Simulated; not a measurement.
# Charge state +1 of C_O in SiO2 (P3_121), part 2 of 2

Wanted: the geometry of C_O at charge +1 in SiO2 (P3_121), and the states that it brings. We take a cell of 72 host atoms with 1 O taken out and 1 C put in.

Plane-wave PAW DFT, r2SCAN; relaxation and single points of a defect supercell at fixed charge in a uniform background.

So far: Set-up; Relaxation, r2SCAN.

## 2. Relaxation, r2SCAN (continued)

Level of this step: plane-wave PAW DFT, r2SCAN; relaxation of all atoms of a defect supercell at fixed charge in a uniform background; PAW set soft_1.

Relaxation path:

```csv
step,energy less that of the first step (eV),largest force component (eV/Å)
1,0.0000,8.4011
2,-2.3927,4.1073
3,-3.9107,0.7144
4,-4.0770,0.4197
5,-4.1320,0.2910
6,-4.1107,0.4867
7,-4.1602,0.1055
8,-4.1660,0.1093
9,-4.1675,0.0276
10,-4.1677,0.0168
```

Relaxation step 6 was tried and not accepted.

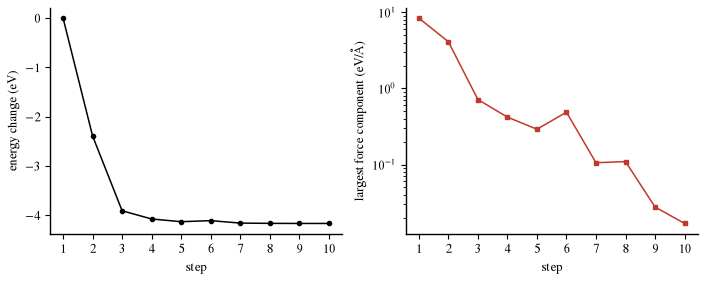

Energy and largest force along the relaxation.

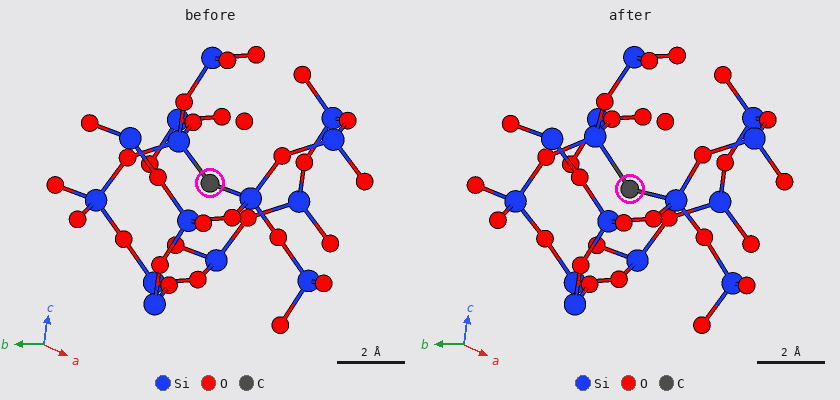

Before and after: the atoms that start within 5 Å of the centre. C14, which moves most, is ringed if it is among them. Bonds to atoms that aren't drawn are left out.

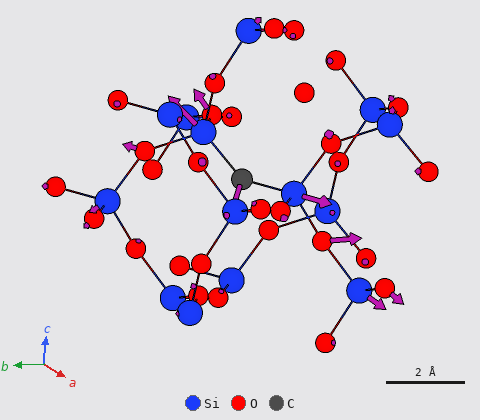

Displacements in the relaxation from the typed sites near the centre, exaggerated, the mean shift taken out; the longest in the cell stands for 0.26 Å. Bonds to atoms that aren't drawn are left out.

The atoms that moved most (Å, from the sites as typed, ahead of the random displacement, the mean shift of all atoms taken out):

```csv
atom,dx,dy,dz,length
C14,0.143,0.195,-0.082,0.255
Si30,-0.127,0.094,0.142,0.212
Si10,0.061,-0.151,-0.070,0.177
O9,0.073,-0.152,-0.001,0.169
O35,-0.069,0.042,0.097,0.126
Si38,0.084,-0.059,-0.057,0.117
O23,-0.073,0.000,-0.062,0.096
O8,0.056,-0.044,-0.054,0.090
```

The largest force component ends at 0.0168 eV/Å, within the tolerance of 0.02 eV/Å. The energy fell by 4.17 eV, counted from the randomly displaced start.

Neighbours of C14 at the end:

```csv
atom,distance (Å)
Si10,1.893
Si30,1.909
O34,2.701
O9,2.708
O35,2.741
O4,2.811
O16,2.823
O15,2.881
```

## 3. Levels and charges at this geometry

The relaxed structure is kept and the sampling changed to a 2×2×2 shifted mesh. This run also reports how far each state near the gap is spread, and the spin density at the nuclei.

The sampling is now a 2×2×2 shifted mesh.

File qp1_M3.point/input.yaml:

```yaml
crystal:
  checkpoint: "../qp1_M3.relax.run"
  host: checkpoint
total_charge: 1
basis:
  ecutwfc: 500
  xc_grid: 2
hamiltonian:
  xc: r2scan
  pseudopotentials: { kind: paw, paw: { folder: soft_1 } }
kpoints:
  mp_grid: { grid: [2, 2, 2], shift: [0.5, 0.5, 0.5] }
magnetization:
  spin_polarized: true
  initial_magnetization: 3
  spin_locking: { lock_magnetization: hard }
scf:
  occupations: { method: fermi_dirac, width: 0.01 }
  max_iter: 100
output:
  forces: true
  eigenvalues: true
  charged_corrections:
    epsilon: [2.49, 2.49, 2.52]
    static_epsilon: [4.64, 4.64, 4.86]
    defect_position: [0.293394, 0.427913, 0.558959]
  eigenstates: { localisation: true }
  populations: true
  efg: {}
checkpoint:
  read: "../qp1_M3.relax.run"
  write: "../qp1_M3.point.run"
  compress: false
  write_wavefunctions: false
  write_every: 100000
```

Launch:

```sh
$ dft run input.yaml --threads 4 --pin off --max-ram 15073MiB --backend cpu --events-out ev --progress --plain --runs-dir out
```

Numbers of over 12 decimals in the logs are rounded to 6 here.

Log:

```text
[...]
crystal.checkpoint: the structure is that of <dir>, a `relax` run, at its step 10: its result, under r2scan at a charge of 1 e; 72 atoms read, 0 with a starting moment; crystal.structure_sha256 for this input is
[...]
Crystal: 72 atoms, lattice volume = 908.797 Å³
Basis set: ecut = 500 eV, 23025 PW (Γ), exchange–correlation on 144×144×160 points (8 copies of the dense FFT grid, shifted against one another)
Bands: 264, of which v1, the nominal top of the filled ones, is band 191 counted from 1 (190 counted from 0)
Symmetry: 1 space group operations
[...]
k-points: 4 of 8 (time reversal used)
[...]
Stability of the state it starts from, as read at its close in the collinear treatment: not read, because the mixer in use, unlike msr1, does not test its closes by its own steps (another_mixer); its run was given moments
Starting moments: Σ|m| = 3 μB on 72 of 72 sites; this step starts from the density that it was given
[...]
SCF iter   7: F=-42402.098421 eV  HF=-42402.098421 eV  |F-HF|=1.79e-8  |Δ(HF+E_count)|=   2.66e-8  Δρ=1.61e-6 (↑1.61e-6 ↓1.60e-6)  dr2=6.69e-8  dr2_τ=9.77e-10  dr2_m=4.48e-10  M=3.000 μB ∫|m|=3.122 μB  ethr=2.62e-11  ⟨swp⟩=8.8  Hψ=8857  notcnv=0
SCF 1 converged in 7 iterations: F = -42402.098421 eV  dr2 = 6.69e-8
[...]
this state was not tested for a lower state beside it, because the mixer in use, unlike msr1, does not test its closes by its own steps (another_mixer; see scf.mixing.algorithm and scf.lower_state_search)
SCF converged after 7 iterations
Magnetization: 3.0000 μB (192.0000 up, 189.0000 down)
Absolute magnetization: 3.1225 μB (∫|ρ↑−ρ↓|, with the PAW one-centre terms)
[...]
Per-site moments (μB) at R_I (Å): [(-1.7516067062875977e-5, 0.664926), (-0.000393186, 0.661873), (-4.9792832295210325e-5, 0.664445), [... 69 left out ...]
Free energy (F): -42402.098421 eV
[...]
Internal energy: -42402.098421 eV  (E = F + TS)
E sigma→0 (E₀):  -42402.098421 eV
Fermi energy:    2.481788 (↑ 5.792860, ↓ 2.252749) eV
[...]
--- Forces (eV/Å), atoms counted from 1 ---
  atom   1  Si    -0.00150570     0.00047306    -0.00316081
  atom   2  Si    -0.00925026    -0.00360691    -0.00672316
  [... 1 atom left out ...]
  atom   4  O      0.00978433    -0.00126439     0.00690683
  [... 4 atoms left out ...]
  atom   9  O     -0.01911802    -0.00520997     0.01148742
  atom  10  Si     0.00666380     0.00624634    -0.00473032
  [... 3 atoms left out ...]
  atom  14  C     -0.00591835     0.00202690     0.00627049
  atom  15  O      0.00955522     0.01468360    -0.00876026
  atom  16  O     -0.00425045    -0.00024304    -0.00520528
  [... 9 atoms left out ...]
  atom  26  O      0.00726857     0.00284626    -0.00209383
  [... 3 atoms left out ...]
  atom  30  Si     0.00978851    -0.01151527     0.01424003
  [... 3 atoms left out ...]
  atom  34  O      0.00442418    -0.00801739     0.00583372
  atom  35  O     -0.01324048    -0.01791408    -0.02018310
  [... 37 atoms left out ...]
  max |Σ_I F_I| component: 6.21e-3 eV/Å
--- PAW observables at the nuclei: V_zz in 10²¹ V/m², potentials from the cell's mean, atoms counted from 1 ---
  [... 6 lines on atoms farther from the defect left out ...]
  atom   4  O  V_zz =    +8.714616   η = 0.5695   by run symmetry: allowed
            electrostatic potential = -618.690731 V   contact ρ = 2152.698729 e/Å³   contact ρ_s (e/Å³): all electrons +0.099288, valence +0.261725
  [... 8 lines on atoms farther from the defect left out ...]
  atom   9  O  V_zz =    +8.616709   η = 0.3209   by run symmetry: allowed
[...]
atom  10  Si V_zz =    +2.821115   η = 0.2989   by run symmetry: allowed
[...]
atom  14  C  V_zz =    -1.033881   η = 0.8437   by run symmetry: allowed
[...]
atom  15  O  V_zz =    +8.929526   η = 0.0998   by run symmetry: allowed
[...]
atom  16  O  V_zz =    +8.788176   η = 0.1779   by run symmetry: allowed
[...]
atom  26  O  V_zz =    +8.961049   η = 0.2502   by run symmetry: allowed
[...]
atom  30  Si V_zz =    +3.451440   η = 0.4603   by run symmetry: allowed
[...]
atom  34  O  V_zz =    +8.472450   η = 0.6738   by run symmetry: allowed
[...]
atom  35  O  V_zz =    +8.188986   η = 0.2164   by run symmetry: allowed
[...]
F Makov-Payne    = n/a  (the rows are of the electrons' constant alone; dft place-levels tells what screens the charge)
[...]
--- Band table (eV; the first three rows and the last of 8) ---
[...]
[... further k-points left out ...]
--- Löwdin populations: 72 sites ---
  site symbol       q [e]    m [muB]
     0     Si      2.1927    -0.0002
     1     Si      2.1877    -0.0033
  [... 1 atom left out ...]
     3      O      6.7425     0.0946
  [... 4 atoms left out ...]
     8      O      6.7395     0.1007
     9     Si      2.3134    -0.0009
  [... 3 atoms left out ...]
    13      C      4.3123     2.2958
    14      O      6.7544     0.0561
    15      O      6.7564     0.0529
  [... 9 atoms left out ...]
    25      O      6.7885     0.0104
  [... 3 atoms left out ...]
    29     Si      2.3113    -0.0088
  [... 3 atoms left out ...]
    33      O      6.7248     0.1361
    34      O      6.7303     0.1161
  [... 37 atoms left out ...]
  spilling = 0.013594 (of n_electrons = 381.000000)
```

The job ended after 4 min (4 threads of Arm Neoverse V1, shared host; peak memory 6.2 GiB).

In the SCF lines HF is the Harris–Foulkes energy and dr2 the Hartree energy of the density residual, in eV; the loop may stop once dr2 is under the threshold and the program's other checks hold. Hψ counts applications of the Hamiltonian.

Under r2SCAN at a 2×2×2 shifted mesh the largest force component on this structure is 0.02 eV/Å.

From eigenstates.tsv, first k-point; energies on the run's zero. The participation number counts the atoms that a state is spread over, of 72; bands count from 0.

```csv
spin,band,energy (eV),occupation,participation,largest share on,share
down,183,1.851,1.00,27.4,O72,0.10
down,184,1.932,1.00,27.5,O5,0.08
down,185,1.941,1.00,23.0,O61,0.10
down,186,1.980,1.00,33.8,O25,0.07
down,187,2.018,1.00,29.1,O18,0.06
down,188,2.041,1.00,27.1,O49,0.07
down,189,2.467,0.00,6.2,C14,0.35
down,190,5.791,0.00,2.0,C14,0.70
down,191,6.208,0.00,1.9,C14,0.71
down,192,9.553,0.00,67.2,O31,0.02
down,193,10.222,0.00,54.2,O31,0.03
up,186,1.932,1.00,31.2,O61,0.07
up,187,1.964,1.00,34.5,O5,0.06
up,188,2.004,1.00,28.0,O18,0.09
up,189,2.019,1.00,28.7,C14,0.08
up,190,2.046,1.00,25.3,C14,0.13
up,191,2.498,1.00,2.1,C14,0.68
up,192,9.506,0.00,66.8,O16,0.02
up,193,10.186,0.00,54.2,O31,0.03
up,194,10.246,0.00,54.7,O67,0.03
up,195,10.416,0.00,64.2,O53,0.03
up,196,10.885,0.00,49.0,Si30,0.05
```

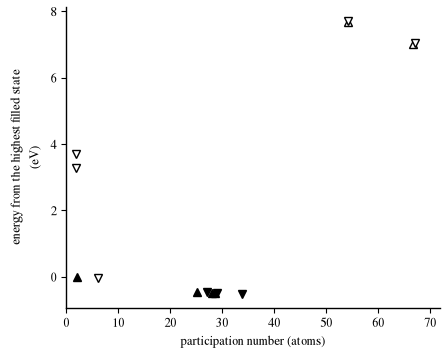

States next to the filling edge at the first k-point: energy against spread. Filled marks are occupied, open marks empty; triangles up and down are the spins.

Under r2SCAN at the first k-point of a 2×2×2 shifted mesh, the highest filled state is spin up, spread over 2 of 72 atoms, and the lowest empty one, 0.03 eV below it, is spin down, spread over 6 of 72 atoms.

Löwdin populations of the atoms near the centre, and their excess over far atoms of the same element, which can also hold differences between inequivalent host sites (the log counts sites from 0):

```csv
atom,distance from the centre (Å),electrons,excess
C14,0.26,4.312,-
Si10,1.79,2.313,0.121
Si30,1.83,2.311,0.119
O16,2.64,6.756,-0.029
O15,2.68,6.754,-0.031
O4,2.70,6.742,-0.043
O34,2.70,6.725,-0.060
O35,2.74,6.730,-0.055
```

The largest moments in the atoms' spheres: C14 1.31, O34 0.10, O35 0.09, O9 0.08, O4 0.07, O15 0.04 μB.

Isotropic hyperfine couplings from the contact spin densities (Fermi contact term with core polarisation, no dipolar part), the largest:

```csv
atom,isotope,distance from the centre (Å),contact spin density (e/Å³),A (MHz)
C14,13C,0.26,2.66,147.6
Si10,29Si,1.79,0.269,-11.8
O9,17O,2.75,0.320,-9.6
O16,17O,2.64,0.303,-9.1
O35,17O,2.74,0.256,-7.7
O15,17O,2.68,0.197,-5.9
O34,17O,2.70,0.120,-3.6
O4,17O,2.70,0.0993,-3.0
O26,17O,3.30,0.0944,-2.8
Si30,29Si,1.83,0.0532,-2.3
```

From the caveats of place-levels on the r2SCAN run of this state at a 2×2×2 shifted mesh, each cut to its opening words:

- charge +1 (3 μB): it parts from the run at its places by a charge that spreads by about 1.7 Å along one vector (1.5 Å or more is wide), by its potential at epsilon [2.49, 2.49, [...]
- charge +1 (3 μB): its displacements don't fall off away from the defect: farther atoms stand 0.02 Å off the host's places
- charge +1 (3 μB): its moments are held at its close (magnetization.spin_locking), by a field of 0.020 eV a Bohr magneton, and its energy and levels are of the state that this [...]
- charge +1 (3 μB): flagged: stability check not made

## 4. Results

| Property | Result |
| --- | --- |
| charge | +1 |
| total moment | 3.00 μB, locked in the input |
| energy over the lowest state of this charge, uncorrected | 0.87 eV |
| energy gained in the first finished relaxation of this state as set up | 4.17 eV, from the randomly displaced start |
| largest displacement from the ideal sites | 0.26 Å |
| neighbours of C14 | Si 1.89, Si 1.91, O 2.70, O 2.71, O 2.74, O 2.81, O 2.82 Å |
| correction by place-levels, image charge and alignment (r2SCAN) | 0.40 eV |
| move of C14 off its site | 0.26 Å |
| highest filled state at the first k-point | spin up, spread over 2 of 72 atoms |
| lowest empty state at the first k-point | 0.03 eV below it, spin down, spread over 6 of 72 atoms |
| largest moment in an atom's sphere | 1.31 μB on C14 |
| largest contact hyperfine coupling | 148 MHz (13C, C14) |

What this shows: At charge +1 the cell relaxes by 4.17 eV from its start (a figure that depends in part on that start) in its first finished relaxation; after the last one (r2SCAN) atoms stand up to 0.26 Å from the ideal sites; at the first k-point the highest filled state is spread over 2 of 72 atoms and the lowest empty one lies 0.03 eV below it. place-levels (r2SCAN) holds charge +1 at 1 μB (lowest) and 3 μB (0.84 eV over the lowest), and puts (+1/0) at 0.66 eV above the valence top, with a gap of 6.60 eV. Another run of this charge, with another spin or start, lies 0.87 eV lower under r2SCAN at a 2×2×2 shifted mesh, so this is not the ground state. The energy fell by 4.168 eV from the randomly displaced start; against the sites as typed, C14 ends farthest off, by 0.26 Å, once the mean shift is taken out. What this leaves open: r2SCAN makes the gap too small and tends to spread out bound carriers.

[Logs are printed without paths, hosts, clocks, repeated set-up lines and the standing remarks that a program may print on its own settings, such as how far it seeks lower states.]

[Hosts, paths, dates, database ids (printed as entryN), source tags and the programs' standing remarks are cut or masked in the printed files.]

[A defect's name tells the site on which it was built; relaxed atoms can leave that site.]

[For some hosts the program warned that the k-mesh of the response run may be too coarse for force constants and the static dielectric constant; such warnings are not shown here.]
